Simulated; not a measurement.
## A series of single points on CrTe$_{2}$

System: CrTe$_{2}$ (3 atoms in the cell).
Method: Kohn-Sham DFT of a periodic cell, PBEsol, all-electron LAPW, scalar-relativistic, spin-polarised.

The 7 runs differ only in the geometry, by an even scaling of the cell at fixed fractional positions. The structure derives from a Materials Project entry.

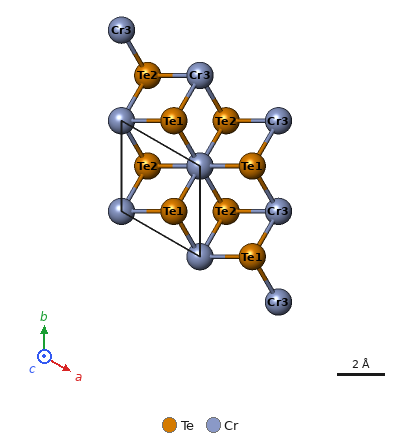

Figure 1. The structure of run 4 (ball-and-stick view of the cell of the calculation, repeated 2 × 2 × 1, along the c axis; atoms are numbered from 1 in the order of the input). An atom can appear more than once, as a periodic image.

## Input of run 4
```yaml
crystal:
  lattice:
    - [3.8632595901, 0.0, 0.0]
    - [-1.9316297951, 3.3456809465, 0.0]
    - [0.0, 0.0, 6.1995532122]
  atoms:
    - { symbol: Te, position: [0.6666666667, 0.3333333333, 0.74787547] }
    - { symbol: Te, position: [0.3333333333, 0.6666666667, 0.25212453] }
    - { symbol: Cr, position: [0.0, 0.0, 0.5], spin: 3.0 }
kpoints:
  mp_grid: { grid: [8, 8, 5] }
scf:
  occupations: { method: fermi_dirac, width: 0.05 }
hamiltonian:
  xc: pbesol
  pseudopotentials: { kind: all_electron, lapw: { basis_error: 0.001 } }
magnetization:
  spin_polarized: true
output:
  forces: true
  stress: true
  eigenvalues: true
```

Command:
```bash
dft run input.yaml --threads 4 --pin off --max-ram 12288MiB --backend cpu --events-out ev --progress --plain --runs-dir out
```

Lattice vectors (Å) and fractional positions of run 4:
```
   3.863260    0.000000    0.000000
  -1.931630    3.345681    0.000000
   0.000000    0.000000    6.199553
Te  0.666667  0.333333  0.747875
Te  0.333333  0.666667  0.252125
Cr  0.000000  0.000000  0.500000
```

Run 3 differs from it as follows:
```diff
-    - [3.8632595901, 0.0, 0.0]
-    - [-1.9316297951, 3.3456809465, 0.0]
-    - [0.0, 0.0, 6.1995532122]
+    - [3.8373308921, 0.0, 0.0]
+    - [-1.9186654461, 3.3232260354, 0.0]
+    - [0.0, 0.0, 6.1579442188]
```

## Results, with one run withheld

| run | volume per atom (Å³) | free energy per atom, from the lowest run given (meV) | pressure (GPa) |
| --- | --- | --- | --- |
| 1 | 25.108 | 0.00 | −0.23 |
| 2 | 25.642 | 3.02 | −1.56 |
| 3 | 26.176 | ? | ? |
| 4 | 26.710 | 21.23 | −3.81 |
| 5 | 27.244 | 35.56 | −4.76 |
| 6 | 27.779 | 52.84 | −5.59 |
| 7 | 28.313 | 72.73 | −6.33 |

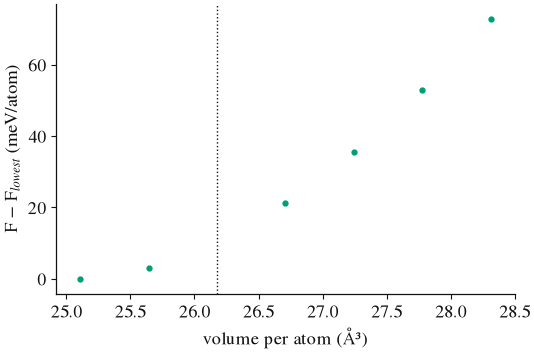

Figure 2. Free energy per atom of the runs given; the dotted line marks run 3.

What should run 3 give?

A cubic polynomial in V^(−2/3) (the Birch–Murnaghan form), fitted to the 6 runs given, misses them by at most 0.01 meV per atom. With x = V^(−2/3) − 0.11178 Å⁻², it reads F = 22.395 − 8748.6 x + 8.4085e+05 x² + 2.2411e+06 x³ (meV per atom). At run 3 it gives 10.25 meV per atom, and the run itself gives 10.24. The slope of the fit gives a pressure −dF/dV of −2.76 GPa there, and the run prints −2.75 GPa. The fit has no minimum inside this range.

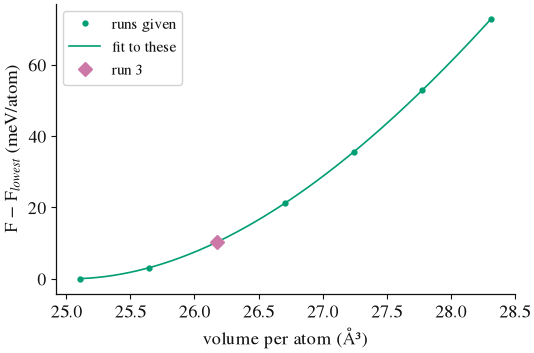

Figure 3. The fit and the withheld run.

## Output, shortened to warnings, some set-up lines, iterations and results (run 3)
```
Basis set: ecut = 262.72465973163463 eV, 737 PW (Γ), exchange–correlation at level 2
Symmetry: 12 space group operations
k-points: 40 of 320
Initial density: superposition of atomic densities (chi_scale 0.1, normalization cell)
[...]
SCF iter   1: F=—  HF=-398179.128772 eV  |F-HF|=—  |Δ(HF+E_count)|=         —  Δρ=1.33e-2 (↑1.22e-2 ↓1.33e-2)  dr2=5.29e-1  dr2_m=2.18e-2  M=2.433 μB ∫|m|=2.972 μB  β_m=0.30  …
SCF iter   2: F=—  HF=-398179.499037 eV  |F-HF|=—  |Δ(HF+E_count)|=   3.70e-1  Δρ=8.99e-3 (↑8.20e-3 ↓8.99e-3)  dr2=5.13e-1  dr2_m=1.88e-2  M=2.558 μB ∫|m|=3.230 μB  β_m=0.30  …
SCF iter   3: F=—  HF=-398179.495851 eV  |F-HF|=—  |Δ(HF+E_count)|=   3.19e-3  Δρ=7.61e-3 (↑6.07e-3 ↓7.61e-3)  dr2=3.23e-1  dr2_m=1.06e-2  M=2.546 μB ∫|m|=3.238 μB  β_m=0.28  …
SCF iter   4: F=—  HF=-398179.539773 eV  |F-HF|=—  |Δ(HF+E_count)|=   4.39e-2  Δρ=4.74e-3 (↑3.53e-3 ↓4.74e-3)  dr2=1.37e-1  dr2_m=2.93e-3  M=2.531 μB ∫|m|=3.282 μB  β_m=0.53  …
SCF iter   5: F=—  HF=-398179.561903 eV  |F-HF|=—  |Δ(HF+E_count)|=         —  Δρ=1.10e-3 (↑1.10e-3 ↓8.82e-4)  dr2=9.88e-3  dr2_m=8.61e-5  M=2.511 μB ∫|m|=3.361 μB  β_m=0.53  …
[... 5 lines ...]
SCF iter  11: F=—  HF=-398179.561492 eV  |F-HF|=—  |Δ(HF+E_count)|=   1.47e-6  Δρ=1.84e-5 (↑1.84e-5 ↓1.76e-5)  dr2=2.02e-6  dr2_m=7.75e-9  M=2.509 μB ∫|m|=3.363 μB  β_m=0.89  …
SCF iter  12: F=—  HF=-398179.561493 eV  |F-HF|=—  |Δ(HF+E_count)|=   7.92e-7  Δρ=5.93e-6 (↑5.93e-6 ↓4.94e-6)  dr2=1.77e-7  dr2_m=8.44e-10  M=2.509 μB ∫|m|=3.363 μB  β_m=0.92 …
SCF iter  13: F=—  HF=-398179.561493 eV  |F-HF|=—  |Δ(HF+E_count)|=   7.39e-8  Δρ=2.84e-6 (↑2.84e-6 ↓2.19e-6)  dr2=5.45e-8  dr2_m=2.81e-10  M=2.509 μB ∫|m|=3.363 μB  β_m=0.82 …
SCF iter  14: F=-398179.561493 eV  HF=-398179.561493 eV  |F-HF|=4.66e-10  |Δ(HF+E_count)|=   1.12e-8  Δρ=8.78e-7 (↑8.78e-7 ↓8.66e-7)  dr2=3.74e-9  dr2_m=1.17e-11  M=2.509 μB …
SCF 1 converged in 14 iterations: F = -398179.561493 eV  dr2 = 3.74e-9
SCF converged after 14 iterations
Magnetization: 2.5089 μB (32.2544 up, 29.7456 down)
Absolute magnetization: 3.3628 μB (∫|ρ↑−ρ↓|)
Spin contamination: 0.2343 ħ² per cell (⟨S²⟩ above its minimum at these occupations)
Per-site moments (μB) at R_I (Å): [(-0.15908871776495204, 1.3721460767361093), (-0.15908871776495204, 1.3721460767361093), (2.770051921683324, 1.3182584152538948)]
Free energy (F): -398179.561493 eV
Harris-Foulkes:  -398179.561493 eV  (|F-HF|=4.66e-10)
Internal energy: -398179.546894 eV  (E = F + TS)
E sigma→0 (E₀):  -398179.554193 eV
Entropy (-TS):   -0.014599 eV (-4.866 meV/atom)
Fermi energy:    11.731000 eV
--- Per-component energies (eV) ---
  E_band       = -2412.801043
  E_kinetic    = 419206.812283
  E_xc         = -10723.347206
  E_electrostatic = -806663.011971  (all electrons and nuclei)
  E_smearing   = -0.014599  (= −TS)
  E_closure    = 0.000000  (closes the sum)
  E_atoms      = -398161.856228  (free atoms, spherical and without spin; not in F)
  Σ components = -398179.561493   (vs F -398179.561493, Δ=0.00e0)
  Basis errors (estimates in eV, not in F): energy 4.3e-4 per atom: plane waves 3.8e-4 (2.1e-4 summed), levels above the bands 1.5e-69, relativity 3.1e-9, radial functions 4.8e-5, core shells 1.4e-8; eigenvalues (radial functions only) 1.1e-6; not estimated: angular momenta, meshes, grids; target …
--- Forces (eV/Å), atoms counted from 1 ---
  atom   1  Te    -0.00000000    -0.00000000    -0.09636872
  atom   2  Te     0.00000000     0.00000000     0.09636872
  atom   3  Cr     0.00000000    -0.00000000     0.00000000
  max |Σ_I F_I| component: 5.78e-19 eV/Å
--- Stress (GPa, compression-positive) ---
       -2.881463      -0.000000      -0.000000
       -0.000000      -2.881463       0.000000
       -0.000000       0.000000      -2.494110
  P = ⅓ Tr σ = -2.7523 GPa (-27.523 kbar)
```

Cost: 7 timed runs behind this (PBEsol single point; inputs of 3 atoms) took 23 to 26 s of wall time each (median 24 s), on 4 threads of Arm Neoverse V1. The hosts were shared with other jobs. The program was a development build.
